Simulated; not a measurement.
# How the atoms sit in CuH₂O₂

CuH₂O₂ (space group Cmc2₁, No. 36); a = 2.944 Å, b = 10.267 Å and c = 5.626 Å. The picture shows the structure after relaxing cell and atoms with PBE with D4 dispersion.

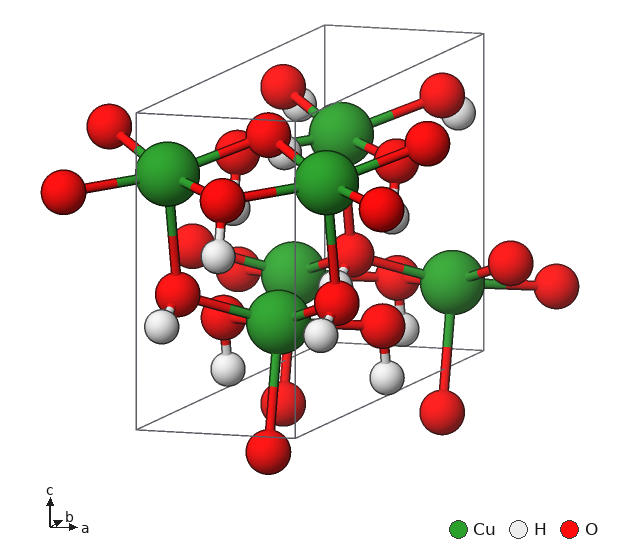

Thin lines mark the conventional cell. Atoms beyond the cell are drawn where they complete the neighbours of those inside.

## Exercises

1. By how many O atoms is Cu surrounded, and in which shape?
2. How many O atoms surround each H, and how far away?

## Answers

1. Five O, at the corners of a distorted square pyramid, four at 1.97–1.99 Å and one at 2.29 Å.
2. One O, 0.98 Å away.

Run time: 6.3 min on 4 threads of Arm Neoverse V2, shared host (cell relaxation, PBE+D4, spin-polarised, CuH2O2, 10 atoms, k-mesh 8×8×4, cutoff 420 eV).
